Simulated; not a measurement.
## NaTiS2 (R-3m) as a conductor: channels at the Fermi level

Is NaTiS2 (R-3m) a good ballistic conductor along one low-index direction?

Program: an electronic-structure code. Level of theory: plane-wave DFT, LDA, PAW files; ballistic transport by layer matching (Landauer), zero bias. Results are calculated unless marked as measured.

## 1. The starting structure

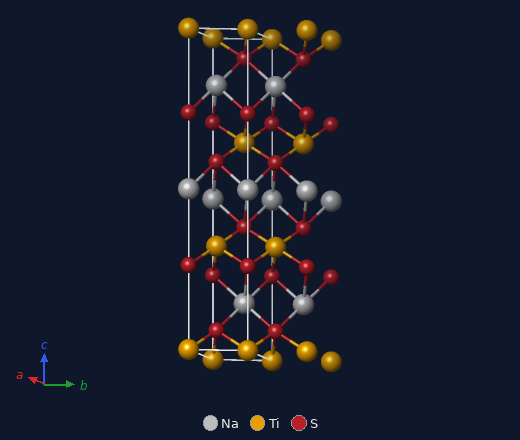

Start, viewed from a free direction; sodium light grey, titanium orange, sulfur red. 1×2×1 cells are drawn. This picture shows the conventional cell, with its axes. Bonds to atoms that aren't drawn are left out. Some periodic images of atoms are drawn too.

## 2. Ground state

A single point of the primitive cell comes first: the pressure and the density of states show where the cell and the Fermi level stand, and the states by energy give velocity sums over the whole Fermi surface.

File input.yaml:

```yaml
crystal:
  lattice:
    - [1.7931047733, 1.0352495235, 6.5762893064]
    - [-1.7931047733, 1.0352495235, 6.5762893064]
    - [0.0, -2.0704990471, 6.5762893064]
  atoms:
    - { symbol: Na, position: [0.5, 0.5, 0.5] }
    - { symbol: Ti, position: [1.0, 0.0, 0.0] }
    - { symbol: S, position: [0.73757606, 0.73757606, 0.73757606] }
    - { symbol: S, position: [0.26242394, 0.26242394, 0.26242394] }
hamiltonian:
  xc: lda
scf:
  occupations: { method: methfessel_paxton, width: 0.05 }
kpoints:
  mp_grid: { grid: [13, 13, 13] }
output:
  states_by_energy: { minimum_broadening: 0.025 }
  dos: { projected: false, e_range: [-8, 6], de: 0.05 }
  forces: true
  stress: true
```

The run is started by

```bash
dft run input.yaml --threads 2 --pin off --max-ram 4096MiB --backend cpu --events-out ev --progress --plain --runs-dir out
```

Numbers of over 12 decimals in the logs are rounded to 6 here.

What it wrote:

```text
basis.fft_grid_basis auto: the FFT boxes are laid along the combinations [[1, 0, -1], [0, 1, -1], [0, 0, 1]] of the cell's own vectors, 3.586, 3.586 and 6.895 Å long. The dense box has 24×24×48 points. Along the cell's own vectors, as sized, it would have 48×48×48, 4.00 times as many. Of the 12 symmetry operations that the crystal satisfies within crystal.symmetry.tolerance (time reversal apart; of a slab, those that [...]
Engine: dft, aarch64-unknown-linux-gnu
Pseudopotentials: kind: paw
Pseudopotential: Na, paw, valence charge 9, recommended cutoff 420 eV (normal), Na.paw
Pseudopotential: Ti, paw, valence charge 12, recommended cutoff 420 eV (normal), Ti.paw
Pseudopotential: S, paw, valence charge 6, recommended cutoff 420 eV (normal), S.paw
Functional definition: SPW92
  exchange = slater_x
  correlation = pw_c
Crystal: 4 atoms, lattice volume = 73.246 Å³
Basis set: ecut = 420 eV, 1419 PW (Γ), FFT grids on a1−a3, a2−a3, a3
Bands: 21, of which v1, the nominal top of the filled ones, is band 17 counted from 1 (16 counted from 0)
Symmetry: 12 space group operations
Space group: R-3m (ITA 166), of the structure as read, at distance tolerance 4.2e-5 Å
k-points: 231 of 2197
Non-local potential: Na, projectors of the file, l = 0: 3, l = 1: 2, l = 2: 1
Non-local potential: Ti, projectors of the file, l = 0: 3, l = 1: 2, l = 2: 3, l = 3: 1
Non-local potential: S, projectors of the file, l = 0: 2, l = 1: 2, l = 2: 2
PAW form: soft (Blöchl's): semilocal exchange-correlation on the pseudo side does not see the compensation charge
PAW frozen core: Na, regenerated for the run's functional, and the local potential with it (the file was generated under x = pbe(κ = 0.804, μ = 0.219515), c = pbe(β = 0.066725))
PAW frozen core: Ti, regenerated for the run's functional, and the local potential with it (the file was generated under x = pbe(κ = 0.804, μ = 0.219515), c = pbe(β = 0.066725))
PAW frozen core: S, regenerated for the run's functional, and the local potential with it (the file was generated under x = pbe(κ = 0.804, μ = 0.219515), c = pbe(β = 0.066725))
PAW one-centre angular grid: Na, 110 points (default); XC on 64 Gauss nodes
PAW one-centre angular grid: Ti, 590 points (default); XC on 64 Gauss nodes
PAW one-centre angular grid: S, 110 points (default); XC on 64 Gauss nodes
Initial density: superposition of atomic densities (neutral atoms: chi_scale 0, normalization atom), corrected by the library's trained network
Initial wavefunctions: pseudopotential atomic-orbital guess
Functional: x = slater, c = lda
SCF iter   1: F=—  HF=-5661.679121 eV  |F-HF|=—  |Δ(HF+E_count)|=         —  Δρ=7.18e-3  dr2=3.10e-2  ethr=1.77e-3  ⟨swp⟩=5.3  Hψ=23132  notcnv=0
preconditioner: auto → Kerker (q_TF=auto, 2.389 Å⁻¹)  [metal: Δε(μ)=0.009 eV  Ē_g=7.108 eV  σ=0.050 eV  W_gap=0.14  n_scr=16 (ndim 8)  ℏωp=17.9 eV  f_vac=0.004  D(μ)=4.21/eV (n_scr^D=36)]
SCF iter   2: F=—  HF=-5661.670640 eV  |F-HF|=—  |Δ(HF+E_count)|=   8.48e-3  S|Δr|=    0.00e0  Δρ=3.75e-3  dr2=1.17e-2  ethr=9.40e-5  ⟨swp⟩=2.0  Hψ=10372  notcnv=0  defer=23
SCF iter   3: F=—  HF=-5661.667984 eV  |F-HF|=—  |Δ(HF+E_count)|=   2.66e-3  S|Δr|=    0.00e0  Δρ=1.06e-3  dr2=1.25e-3  ethr=3.54e-5  ⟨swp⟩=2.7  Hψ=6860  notcnv=0  defer=23
SCF iter   4: F=—  HF=-5661.667726 eV  |F-HF|=—  |Δ(HF+E_count)|=   2.59e-4  S|Δr|=    0.00e0  Δρ=2.59e-4  dr2=2.01e-4  ethr=3.80e-6  ⟨swp⟩=2.5  Hψ=6476  notcnv=0  defer=23
SCF iter   5: F=—  HF=-5661.667685 eV  |F-HF|=—  |Δ(HF+E_count)|=   4.05e-5  S|Δr|=    0.00e0  Δρ=1.00e-4  dr2=4.04e-5  ethr=6.08e-7  ⟨swp⟩=2.0  Hψ=6029  notcnv=0  defer=23
SCF iter   6: F=—  HF=-5661.667675 eV  |F-HF|=—  |Δ(HF+E_count)|=   1.00e-5  S|Δr|=    0.00e0  Δρ=3.60e-5  dr2=1.92e-6  ethr=1.22e-7  ⟨swp⟩=2.0  Hψ=6375  notcnv=0  defer=23
SCF iter   7: F=-5661.667675 eV  HF=-5661.667675 eV  |F-HF|=3.11e-8  |Δ(HF+E_count)|=   2.58e-7  S|Δr|=    0.00e0  Δρ=8.33e-6  dr2=7.35e-8  ethr=3.03e-10  ⟨swp⟩=3.4  Hψ=19536  notcnv=0
SCF 1 converged in 7 iterations: F = -5661.667675 eV  dr2 = 7.35e-8
  greatest PAW one-centre occupation: 0.999 electrons in one spin orbital (limit 2), on the Na atom at site 0 (counted from 0), in its partial waves of l = 0
NSCF: frozen V_eff on 8 k-points
SCF converged after 7 iterations
Stability not checked: this state was not tested for a lower state beside it, because cold or Methfessel-Paxton smearing, or corrected tetrahedra, fill the levels in a way that the test cannot read (fill_not_monotonic; see scf.lower_state_search)
Free energy (F): -5661.667675 eV
Harris-Foulkes:  -5661.667675 eV  (|F-HF|=3.11e-8)
Internal energy: -5661.667175 eV  (E = F + TS)
E sigma→0 (E₀):  -5661.667550 eV
Entropy (-TS):   -0.000500 eV (-0.125 meV/atom)
Fermi energy:    8.146909 eV
--- Per-component energies (eV) ---
  E_band       = -396.123391
  E_kinetic    = 607.647178
  E_local      = -2536.617957  (includes V_loc(G=0)·N_el)
  E_nonlocal   = 186.383184
  E_hartree    = 958.314658
  E_xc         = -328.789255
  E_vxc        = -348.670157  (∫ρ·V_xc dr)
  E_paw        = -2380.425182  (= ΣΔE_a)
  E_vpaw       = -221.487398  (= ΣTr[D̂ρ^β])
  E_aug_tail   = 0.000099  (compensation charges beyond the density's cutoff)
  E_ewald      = -2168.953134
  E_core_change = 0.773235  (= ΣΔE_core)
  E_smearing   = -0.000500  (= −TS)
  E_closure    = -0.000000  (closes the sum)
  Σ components = -5661.667675   (vs F -5661.667675, Δ=0.00e0)
--- Forces (eV/Å), atoms counted from 1 ---
  atom   1  Na     0.00000000    -0.00000000    -0.00000000
  atom   2  Ti     0.00000000     0.00000000    -0.00000000
  atom   3  S      0.00000000     0.00000000    -0.25853577
  atom   4  S      0.00000000    -0.00000000     0.25853577
  max |Σ_I F_I| component: 2.31e-18 eV/Å
--- Stress (GPa, compression-positive) ---
       -7.174196       0.000000      -0.000000
        0.000000      -7.174196      -0.000000
       -0.000000      -0.000000      -3.787882
  P = ⅓ Tr σ = -6.0454 GPa (-60.454 kbar)
--- Band table (eV; the first three rows and the last of 231) ---
  k-point 0: bands = [... 13 lower, 6.0898, 6.8179, 6.8179, 8.1068, 8.1068, 8.3845, 10.5554, 10.5554]
  k-point 1: bands = [... 13 lower, 6.1789, 6.3665, 6.6334, 8.1697, 8.2809, 8.4589, 10.3138, 10.5086]
  k-point 2: bands = [... 13 lower, 5.4575, 6.2386, 6.2762, 8.1293, 8.5922, 8.6768, 9.9920, 10.4211]
  k-point 230: bands = [... 13 lower, 5.0473, 6.3025, 6.5604, 8.1656, 8.2766, 8.8682, 10.3472, 10.6061]
```

Run time: 7.6 min. Hardware: 2 threads of Arm Neoverse V1, shared host; peak memory 1.2 GiB; 13 min of CPU time.

In the SCF lines HF is the Harris–Foulkes energy and dr2 the Hartree energy of the density residual, in eV; the loop may stop once dr2 is under the threshold and the program's other checks hold. Hψ counts applications of the Hamiltonian.

This run has no spin polarisation although its electron count is odd.

This step gave:

```yaml
free_energy: -5661.6677 eV
energy_at_zero_smearing: -5661.6675 eV
fermi_energy: 8.147 eV
pressure: -6.045 GPa
```

The density of states has structure finer than the step of the table below, so its rows give means over 0.5 eV, whole bins alone (the curve runs from -8 to 0.9 eV). Peaks (eV: height): -4.95: 7.42, -3.80: 5.20, -3.50: 12.0, 0.05: 4.92, 0.80: 12.3.

Cut short of the highest computed levels, where the bands run out. The density of states by energy, zero at the Fermi level; means over each step:

```csv
energy (eV),density of states (states/eV a cell)
-6.5,0
-6.0,0.394
-5.5,2.01
-5.0,4.20
-4.5,1.75
-4.0,2.94
-3.5,5.57
-3.0,3.23
-2.5,2.63
-2.0,1.03
-1.5,0.239
-1.0,0
-0.5,0.770
0.0,2.99
0.5,3.04
```

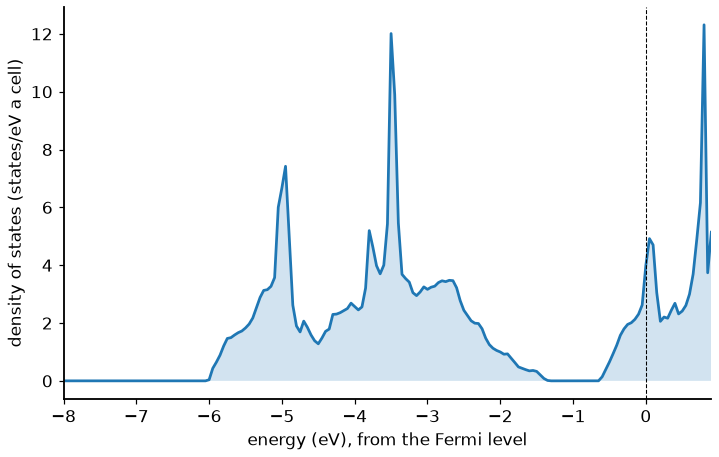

Density of states, plotted against energy.

The pressure of -6.0 GPa shows that this functional would shrink the cell, by an amount that the stiffness sets; the lattice is kept as given.

## 3. Current along the normal of (001)

System of this step: NaTiS2. It takes space group R-3m (No. 166, trigonal). The conventional cell has a = 3.586 Å, b = 3.586 Å, c = 19.729 Å, α = 90.00°, β = 90.00°, γ = 120.00°. Ti has 6 S at 2.50 Å nearest. S has 3 Ti at 2.50 Å and 3 Na at 2.80 Å nearest. Nearest to Na lie 6 S at 2.80 Å. built on the (0 0 1) plane. Farther neighbours and most contacts between anions are not listed.

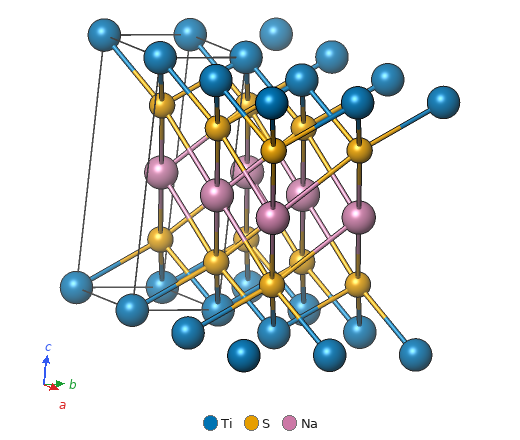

The cell of this step (titanium blue, sulfur orange, sodium pink). Bonds to atoms that aren't drawn are left out. 3×2×1 cells are drawn. Some periodic images of atoms are drawn too.

File input.yaml:

```yaml
crystal:
  lattice:
    - [3.5862095466, 0.0, 0.0]
    - [-1.7931047733, 3.1057485706, 0.0]
    - [1.7931047733, -1.0352495235, 6.5762893064]
  atoms:
    - { symbol: Ti, position: [0.0, 0.0, 0.0] }
    - { symbol: S, position: [0.26242394, 0.73757606, 0.21272818] }
    - { symbol: Na, position: [0.5, 0.5, 0.5] }
    - { symbol: S, position: [0.73757606, 0.26242394, 0.78727182] }
hamiltonian:
  xc: lda
scf:
  occupations: { method: methfessel_paxton, width: 0.05 }
kpoints:
  mp_grid: { grid: [13, 13, 6] }
output:
  transmission:
    leads: [[0, 0]]
    kmesh: [28, 28]
    e_range: [-0.27, 0.27]
    de: 0.036
```

What it wrote:

```text
Warning: crystal.symmetry: narrowed to the stabiliser of the k-point mesh — unitary ops 12 → 4; excluded 8 operations that carry a point of the 13×13×6 mesh (shift [0, 0, 0]) off the mesh (the run samples exactly the mesh kpoints.mp_grid names, as under crystal.symmetry.detect: false, and its converged state has the mesh's symmetry, not the crystal's; ε∞, the Born charges and the force constants of a linear response (`dielectric:` by the response, `phonons.method: dfpt`) are averaged over those of the crystal's operations that the state keeps within a tolerance, where `mesh_tensors`, `unaveraged_element` or `gamma_mean_max_change_ev_ang2` stands beside them; [rest of the remark cut]
[...]
Crystal: 4 atoms, lattice volume = 73.246 Å³
Basis set: ecut = 420 eV, 1419 PW (Γ)
Bands: 21, of which v1, the nominal top of the filled ones, is band 17 counted from 1 (16 counted from 0)
Symmetry: 4 space group operations
k-points: 280 of 1014
[...]
SCF iter   1: F=—  HF=-5661.679086 eV  |F-HF|=—  |Δ(HF+E_count)|=         —  Δρ=7.18e-3  dr2=3.10e-2  ethr=1.77e-3  ⟨swp⟩=5.3  Hψ=28082  notcnv=0
[...]
SCF iter   7: F=-5661.667632 eV  HF=-5661.667632 eV  |F-HF|=3.07e-8  |Δ(HF+E_count)|=   2.58e-7  S|Δr|=    0.00e0  Δρ=8.33e-6  dr2=7.31e-8  ethr=3.03e-10  ⟨swp⟩=1.6  Hψ=15196  notcnv=0
SCF 1 converged in 7 iterations: F = -5661.667632 eV  dr2 = 7.31e-8
[...]
transmission: 198 of 1899 steps passed
transmission: 387 of 1899 steps passed
[...]
transmission: 1899 of 1899 steps passed
SCF converged after 7 iterations
[...]
Free energy (F): -5661.667632 eV
[...]
Internal energy: -5661.667062 eV  (E = F + TS)
E sigma→0 (E₀):  -5661.667490 eV
Entropy (-TS):   -0.000571 eV (-0.143 meV/atom)
Fermi energy:    8.146927 eV
[...]
--- Band table (eV; the first three rows and the last of 280) ---
  k-point 0: bands = [... 13 lower, 6.0898, 6.8179, 6.8179, 8.1069, 8.1069, 8.3846, 10.5555, 10.5555]
  k-point 1: bands = [... 13 lower, 5.7063, 6.7965, 6.7966, 8.1089, 8.1090, 8.5336, 10.5802, 10.5803]
  k-point 2: bands = [... 13 lower, 4.9663, 6.7543, 6.7543, 8.1127, 8.1128, 8.7079, 10.6296, 10.6296]
  k-point 279: bands = [... 13 lower, 4.7150, 5.0619, 5.4694, 7.5365, 8.9695, 9.2296, 10.6861, 10.8720]
--- Transmission ---
  basis      : 91 plane waves across, 9 finite elements along
  points     : 211, standing for a mesh of 28 x 28
  filling    : by the input's occupations and mesh, since the crystals that have channels conduct as metals do. If one of these is a semiconductor, that mesh has misplaced its level
  energies   : 16 from -0.270000 to 0.270000 eV about the Fermi level, 0.036000 eV apart; the leads are filled to 0.000000 eV, and channels, transmission and decay are at 0.018000 eV
  crystal 0  : S2Ti1Na1, at the sites [0, 0], period 6.5763 Å: whole cells are its period
    offset         : up to 0.0000 Å between an atom of the period and one for which it stands
    filled         : 3.6 meV over the level at which it is neutral
    channels       : 2.602041e-1 a spin
    conductance    : 1.6476e14 S/m² at 300 K; may be off by some 0.0 % by where its bands' edges are placed, 15.3 % from the k-mesh, 0.3 % from the distance to neutral
    slowest decay  : 0.0482 /Å at (0.2143, 0.0714)
```

It took 4.3 min on 2 threads; peak memory 0.57 GiB.

Numbers from this step:

| Item | Value |
| --- | --- |
| free energy | -5661.6676 eV |
| cell area | 11.14 Å² |
| ballistic conductance of the lead | 1.65e14 S/m² |
| estimated errors of the lead's conductance | 0, 15.3, 0.3 % (band edges, k-mesh, distance from neutral) |
| lead conductance per cell | 0.2368 G₀ |

Per spin. The open channels, zone mean, lead by energy, zero at the Fermi level:

```csv
energy (eV),"open channels, zone mean, lead"
-0.270,0.214
-0.234,0.207
-0.198,0.207
-0.162,0.207
-0.126,0.237
-0.090,0.207
-0.054,0.222
-0.018,0.230
0.018,0.260
0.054,0.237
0.090,0.199
0.126,0.184
0.162,0.222
0.198,0.122
0.234,0.0765
0.270,0.0931
```

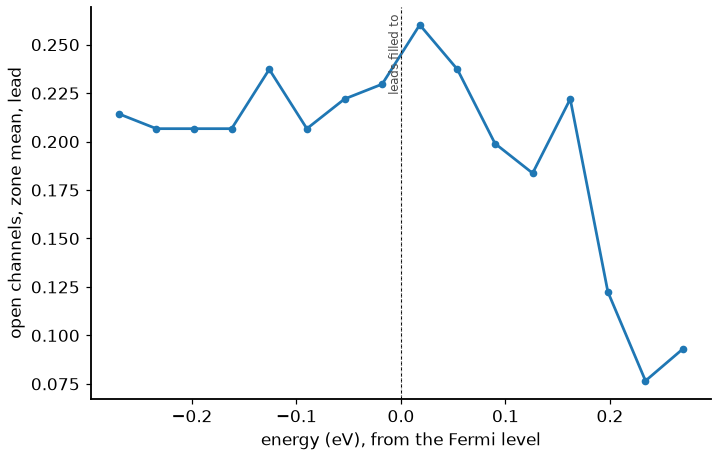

Open channels, zone mean, lead against energy.

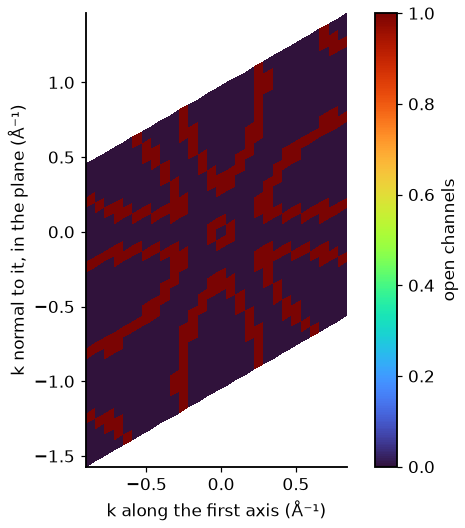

Open channels over k1 and k2. At -0.0180 eV from the Fermi level (the log's summary may quote the solved energy on the other side of it).

K parallel (0, 0); listed up to 1.5 Å⁻¹. Im kz of the slowest decaying states against energy, zero at the Fermi level:

```csv
energy (eV),decay 1 (Å⁻¹),decay 2 (Å⁻¹),decay 3 (Å⁻¹),decay 4 (Å⁻¹)
-0.270,0.181,0.517,0.828,1.17
-0.234,0.178,0.512,0.512,0.821
-0.198,0.175,0.505,0.505,0.814
-0.162,0.171,0.492,0.492,0.806
-0.126,0.166,0.471,0.471,0.799
-0.090,0.161,0.429,0.429,0.791
-0.054,0.156,0.307,0.307,0.783
-0.018,0.149,0.382,0.383,0.775
0.018,0.141,0.716,0.716,0.767
0.054,0.132,0.752,0.752,0.759
0.090,0.122,0.750,0.775,0.776
0.126,0.109,0.741,0.792,0.792
0.162,0.0918,0.723,0.723,0.732
0.198,0.0684,0.688,0.688,0.722
0.234,0.0214,0.669,0.670,0.712
0.270,0.658,0.658,0.702,1.00
```

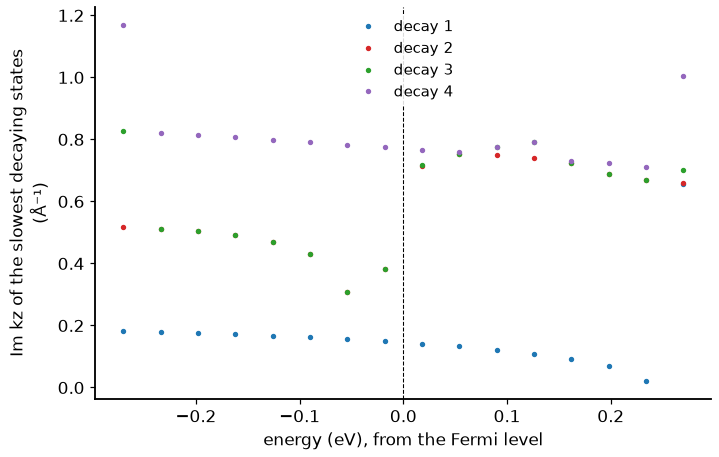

Im kz of the slowest decaying states, plotted against energy.

The program's largest error estimate for it is 15 %, from the k-mesh.

By hand: G/A = G0 N/A = 7.748×10⁻⁵ S × 0.2368 / 11.14×10⁻²⁰ m² = 0.165×10¹⁵ S/m², with N the thermal mean of the channels per spin.

## 4. Sums over the Fermi surface

This step: plane-wave DFT, LDA, PAW files; ballistic transport by layer matching (Landauer), zero bias; Drude sums at 300 K from the states by energy.

Numbers from this step:

- neutral level: -0.003926 eV from the run's Fermi level
- DOS at the Fermi level: 3.486 states/eV a cell
- DOS at the Fermi level per atom: 0.8715 states/eV an atom
- plasma energies: 1.046, 3.837, 3.837 eV
- r.m.s. Fermi speed: 286122 m/s
- resistivity × relaxation time, principal values: 3.32e-21, 3.32e-21, 4.47e-20 Ω m s
- resistivity × relaxation time: 4.81e-21 Ω m s

Conductivity over relaxation time, 300 K, Cartesian axes of the cell (S/(m s)):

```
300951000000000032768                 -1913                  -656
                -1913 300951000000000032768             705993000
                 -656             705993000  22378700000000000000
```

The density of states, thermal kernel of 300 K has structure finer than the step of the table below, so its rows give means over 0.2 eV, whole bins alone (the curve runs from -1.5 to 1.5 eV). Peaks (eV: height): 0.05: 3.82, 0.80: 8.55, 1.00: 7.23.

Table of density of states, thermal kernel of 300 K by energy, zero at the neutral level; means over each step:

```csv
energy (eV),"density of states, thermal kernel of 300 K (states/eV a cell)"
-1.4,0.206
-1.2,0.00550
-1.0,0
-0.8,0.00353
-0.6,0.342
-0.4,1.29
-0.2,1.97
0.0,3.27
0.2,2.95
0.4,2.57
0.6,3.19
0.8,6.81
1.0,6.43
1.2,1.18
1.4,0.0560
```

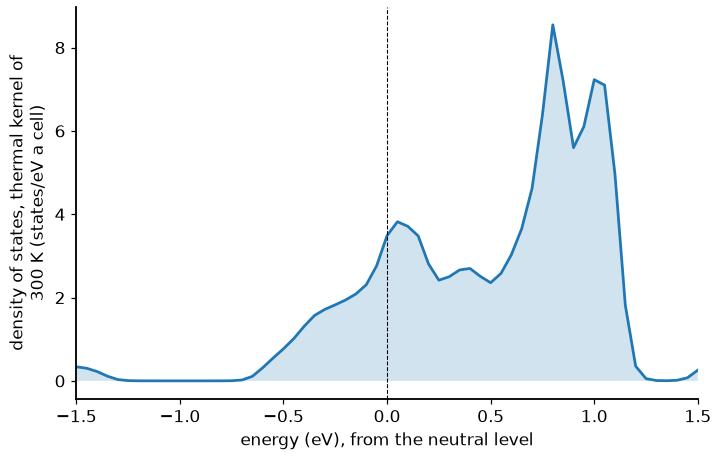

Density of states, thermal kernel of 300 K, plotted against energy.

Table of squared plasma energy by chemical potential, zero at the neutral level:

```csv
chemical potential (eV),xx = yy (eV²),zz (eV²)
-1.4,0.703,0.0205
-1.2,0.00121,5.7e-5
-1.0,0,0
-0.8,3.8e-4,1.6e-4
-0.6,0.416,0.176
-0.4,4.32,1.22
-0.2,10.1,1.30
0.0,14.7,1.10
0.2,9.84,0.522
0.4,7.26,1.34
0.6,7.72,2.77
0.8,5.21,2.52
1.0,4.02,2.28
1.2,0.0638,0.0706
1.4,0.0129,0.0116
```

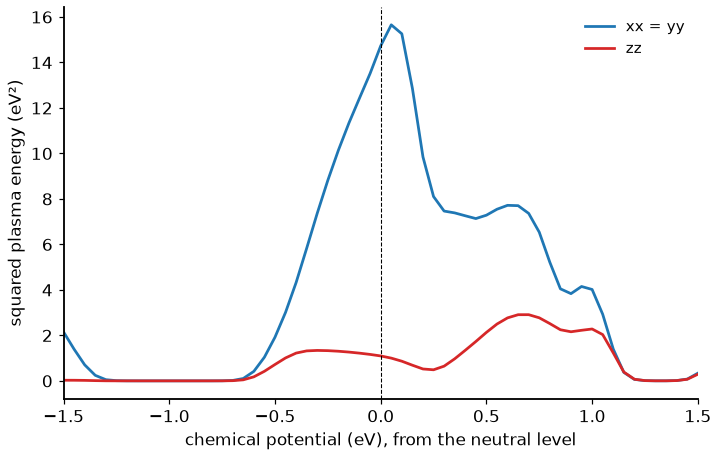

Squared plasma energy, plotted against chemical potential.

The last column is rho x lambda for a spherical Fermi surface alone. Sharvin, by row:

```csv
run,G per area (S/m²),0.75 / (G per area) (Ω m²)
hkl001,1.65e14,4.55e-15
```

[end of part 1 of 2]

[Logs are printed without paths, hosts, clocks, repeated set-up lines and the standing remarks that a program may print on its own settings, such as how far it seeks lower states.]

[Hosts, paths, dates, database ids (printed as entryN), source tags and the programs' standing remarks are cut or masked in the printed files.]
